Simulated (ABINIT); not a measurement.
# Optical-spectrum calculation, with input and output: Pd (part 1 of 2)

- system: Pd (Fm-3m, 1 atom in the cell)
- method: Kohn-Sham DFT of a periodic cell, LDA, HGH LDA, no spin polarisation (ABINIT 10.8.3)

The structure derives from an entry of the Crystallography Open Database.

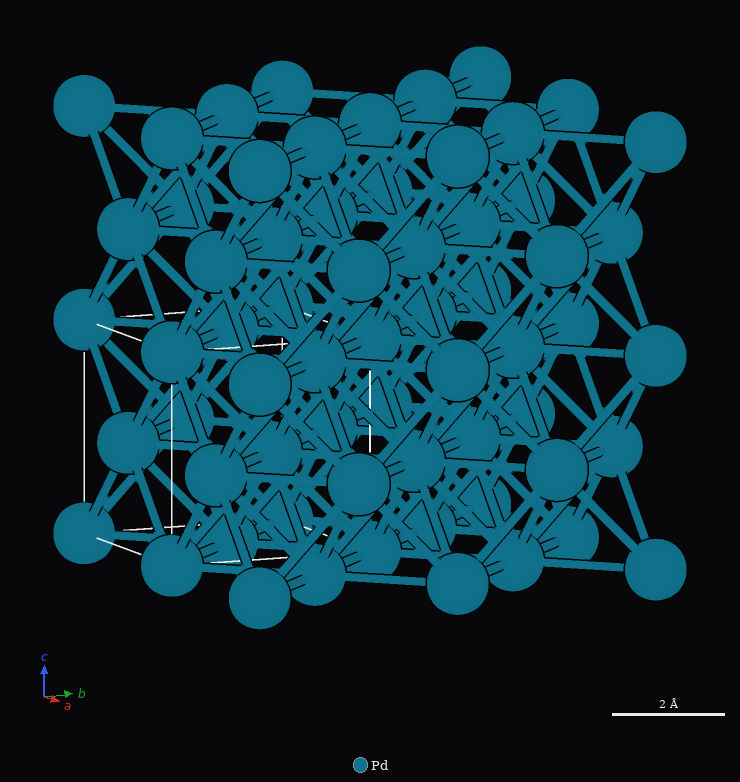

**Figure 1.** The structure (ball-and-stick view of the cell 4 times as large as that of the calculation, set on its symmetry axes, repeated 2 × 2 × 2, seen slightly off an axis).

The input:
```
ndtset 3

pp_dirpath "./"
pseudos "Pd.hgh"

acell 5.2019751464 5.2019751464 5.2019751464
rprim
     0.0000000000     0.7071067812     0.7071067812
     0.7071067812     0.0000000000     0.7071067812
     0.7071067812     0.7071067812     0.0000000000
ntypat 1
znucl 46
natom 1
typat 1
xred
            0.0            0.0            0.0

ecut 32.0

ngkpt 12 12 12
nshiftk 4
shiftk
     0.5000000000     0.5000000000     0.5000000000
     0.5000000000     0.0000000000     0.0000000000
     0.0000000000     0.5000000000     0.0000000000
     0.0000000000     0.0000000000     0.5000000000
istwfk *1

ixc 7

occopt 3
tsmear 0.2 eV

nstep 80

iomode 3
prteig 0
prtebands 0

nband1 9
tolvrs1 1.0e-12
prtden1 1
prtwf1 0
kptopt1 1

iscf2 -3
getden2 1
nband2 21
nbdbuf2 4
tolwfr2 1.0e-12
nstep2 120
prtden2 0
kptopt2 1

optdriver3 8
wfk_task3 "wfk_optics_fullbz"
getwfk3 2
nband3 17
kptopt3 1
prtevk3 1
inclvkb3 2
```

File optic.abi:
```
&FILES
 ddkfile_1 = 'runo_DS3_1_EVK.nc',
 ddkfile_2 = 'runo_DS3_2_EVK.nc',
 ddkfile_3 = 'runo_DS3_3_EVK.nc',
 wfkfile = 'runo_DS3_WFK.nc'
/
&PARAMETERS
 broadening = 0.001837,
 domega = 0.002,
 maxomega = 0.8,
 scissor = 0.000000,
 tolerance = 0.002
/
&COMPUTATIONS
 num_lin_comp = 1,
 lin_comp = 11,
 num_nonlin_comp = 0
/
```

Run on 1 thread of Arm Neoverse V1, 112 GiB of memory available, shared host.

Launch command:
```bash
abinit run.abi > log 2>&1
optic optic.abi > optic.log 2>&1
```

Log:
```
.Version 10.8.3 of ABINIT
 DATASET    1 : space group Fm -3 m (#225); Bravais cF (face-center cubic)
================================================================================
 Values of the parameters that define the memory need for DATASET  1.
     intxc =       0    ionmov =       0      iscf =       7    lmnmax =       6
     lnmax =       6     mgfft =      30  mpssoang =       3    mqgrid =    3001
     natom =       1  nloc_mem =       1    nspden =       1   nspinor =       1
    nsppol =       1      nsym =      48    n1xccc =       0    ntypat =       1
    occopt =       3   xclevel =       1
       mpw =         887          nfft =       27000          nkpt =         182
================================================================================
================================================================================

 DATASET    2 : space group Fm -3 m (#225); Bravais cF (face-center cubic)
================================================================================
 Values of the parameters that define the memory need for DATASET  2.
     intxc =       0    ionmov =       0      iscf =      -3    lmnmax =       6
     lnmax =       6     mgfft =      30  mpssoang =       3    mqgrid =    3001
     natom =       1  nloc_mem =       1    nspden =       1   nspinor =       1
    nsppol =       1      nsym =      48    n1xccc =       0    ntypat =       1
    occopt =       3   xclevel =       1
       mpw =         887          nfft =       27000          nkpt =         182
================================================================================
================================================================================

 DATASET    3 : space group Fm -3 m (#225); Bravais cF (face-center cubic)
================================================================================
 Values of the parameters that define the memory need for DATASET  3.
     intxc =       0    ionmov =       0      iscf =       7    lmnmax =       6
     lnmax =       6     mgfft =      30  mpssoang =       3    mqgrid =    3001
     natom =       1  nloc_mem =       1    nspden =       1   nspinor =       1
    nsppol =       1      nsym =      48    n1xccc =       0    ntypat =       1
    occopt =       3   xclevel =       1
       mpw =         887          nfft =       27000          nkpt =         182
================================================================================
================================================================================

--------------------------------------------------------------------------------
------------- Echo of variables that govern the present computation ------------
--------------------------------------------------------------------------------
 -outvars: echo values of preprocessed input variables --------
            acell      5.2019751464E+00  5.2019751464E+00  5.2019751464E+00 Bohr
              amu      1.06420000E+02
             ecut      3.20000000E+01 Hartree
           getden1          0
           getden2          1
           getden3          0
           getwfk1          0
           getwfk2          0
           getwfk3          2
             iscf1          7
             iscf2         -3
             iscf3          7
              ixc           7
           jdtset        1    2    3
                       outvar_i_n : Printing only first  50 k-points.
         kptrlatt       12  -12   12    -12   12   12    -12  -12   12
          kptrlen      8.82804456E+01
            natom           1
            nband1          9
            nband2         21
            nband3         17
           nbdbuf1          0
           nbdbuf2          4
           nbdbuf3          0
           ndtset           3
            ngfft          30      30      30
             nkpt         182
            nstep1         80
            nstep2        120
            nstep3         80
             nsym          48
           ntypat           1
                       prtocc : prtvol=0, do not print more k-points.
                       prtocc : prtvol=0, do not print more k-points.
                       prtocc : prtvol=0, do not print more k-points.
           occopt           3
        optdriver1          0
        optdriver2          0
        optdriver3          8
           prtden1          1
           prtden2          0
           prtden3          1
        prtebands           0
           prteig           0
           prtevk1          0
           prtevk2          0
           prtevk3          1
            prtwf1          0
            prtwf2          1
            prtwf3          1
            rprim      0.0000000000E+00  7.0710678120E-01  7.0710678120E-01
                       7.0710678120E-01  0.0000000000E+00  7.0710678120E-01
                       7.0710678120E-01  7.0710678120E-01  0.0000000000E+00
           shiftk      5.00000000E-01  5.00000000E-01  5.00000000E-01
          spgroup         225
           tolvrs1     1.00000000E-12
           tolvrs2     0.00000000E+00
           tolvrs3     0.00000000E+00
           tolwfr1     0.00000000E+00
           tolwfr2     1.00000000E-12
           tolwfr3     0.00000000E+00
           tsmear      7.34986444E-03 Hartree
            typat      1
         wfk_task1          0
         wfk_task2          0
         wfk_task3          7
                       outvars : Printing only first  50 k-points.
            znucl       46.00000

================================================================================

 chkinp: Checking input parameters for consistency, jdtset=   1.

 chkinp: Checking input parameters for consistency, jdtset=   2.

 chkinp: Checking input parameters for consistency, jdtset=   3.

================================================================================
== DATASET  1 ==================================================================

--- !DatasetInfo
iteration_state: {dtset: 1, }
dimensions: {natom: 1, nkpt: 182, mband: 9, nsppol: 1, nspinor: 1, nspden: 1, mpw: 887, }
cutoff_energies: {ecut:  32.0, pawecutdg:  -1.0, }
electrons: {nelect:   1.00000000E+01, charge:   0.00000000E+00, occopt:   3.00000000E+00, tsmear:   7.34986444E-03, }
meta: {optdriver: 0, ionmov: 0, optcell: 0, iscf: 7, paral_kgb: 0, }
...

 Exchange-correlation functional for the present dataset will be:
  LDA: Perdew-Wang 92 LSD fit to Ceperley-Alder data - ixc=7
  J.P.Perdew and Y.Wang, PRB 45, 13244 (1992)

 Real(R)+Recip(G) space primitive vectors, cartesian coordinates (Bohr,Bohr^-1):
 R(1)=  0.0000000  3.6783519  3.6783519  G(1)= -0.1359304  0.1359304  0.1359304
 R(2)=  3.6783519  0.0000000  3.6783519  G(2)=  0.1359304 -0.1359304  0.1359304
 R(3)=  3.6783519  3.6783519  0.0000000  G(3)=  0.1359304  0.1359304 -0.1359304
 Unit cell volume ucvol=  9.9538209E+01 bohr^3
 Angles (23,13,12)=  6.00000000E+01  6.00000000E+01  6.00000000E+01 degrees

 getcut: wavevector=  0.0000  0.0000  0.0000  ngfft=  30  30  30
         ecut(hartree)=     32.000   => boxcut(ratio)=   2.26723

 getcut : COMMENT -
  Note that boxcut > 2.2 ; recall that boxcut=Gcut(box)/Gcut(sphere) = 2
  is sufficient for exact treatment of convolution.
  Such a large boxcut is a waste : you could raise ecut
  e.g. ecut=   41.122523 Hartrees makes boxcut=2

--- Pseudopotential description ------------------------------------------------
- pspini: atom type   1  psp file is ./Pd.hgh
  46.00000  10.00000     10605                znucl, zion, pspdat
    3    1    2    0      2001   0.00000      pspcod,pspxc,lmax,lloc,mmax,r2well

 pspatm : COMMENT -
  the projectors are not normalized,
  so that the KB energies are not consistent with
  definition in PRB44, 8503 (1991).
  However, this does not influence the results obtained hereafter.

   3.96896219E+02                                ecore*ucvol(ha*bohr**3)
--------------------------------------------------------------------------------

================================================================================

--- !BeginCycle
iteration_state: {dtset: 1, }
solver: {iscf: 7, nstep: 80, nline: 4, wfoptalg: 0, }
tolerances: {tolvrs: 1.00E-12, }
...

     iter   Etot(hartree)      deltaE(h)  residm     vres2
 ETOT  1  -27.805883875193    -2.781E+01 7.814E-02 4.933E+03
 ETOT  2  -28.432498417341    -6.266E-01 4.225E-02 1.965E+03
 ETOT  3  -28.960555299601    -5.281E-01 1.629E-02 3.001E+01
 ETOT  4  -28.968003318933    -7.448E-03 2.354E-03 2.953E-01
 ETOT  5  -28.968082798140    -7.948E-05 4.597E-04 3.129E-02
 ETOT  6  -28.968090792075    -7.994E-06 4.409E-04 1.363E-04
 ETOT  7  -28.968090831369    -3.929E-08 6.219E-05 5.547E-06
 ETOT  8  -28.968090832996    -1.627E-09 3.668E-05 1.064E-07
 ETOT  9  -28.968090833027    -3.115E-11 9.805E-05 3.370E-10
 ETOT 10  -28.968090833027    -1.990E-13 1.023E-05 1.765E-13

 At SCF step   10       vres2   =  1.76E-13 < tolvrs=  1.00E-12 =>converged.

 Cartesian components of stress tensor (hartree/bohr^3)
  sigma(1 1)=  1.50937376E-04  sigma(3 2)=  0.00000000E+00
  sigma(2 2)=  1.50937376E-04  sigma(3 1)=  0.00000000E+00
  sigma(3 3)=  1.50937376E-04  sigma(2 1)=  0.00000000E+00
```
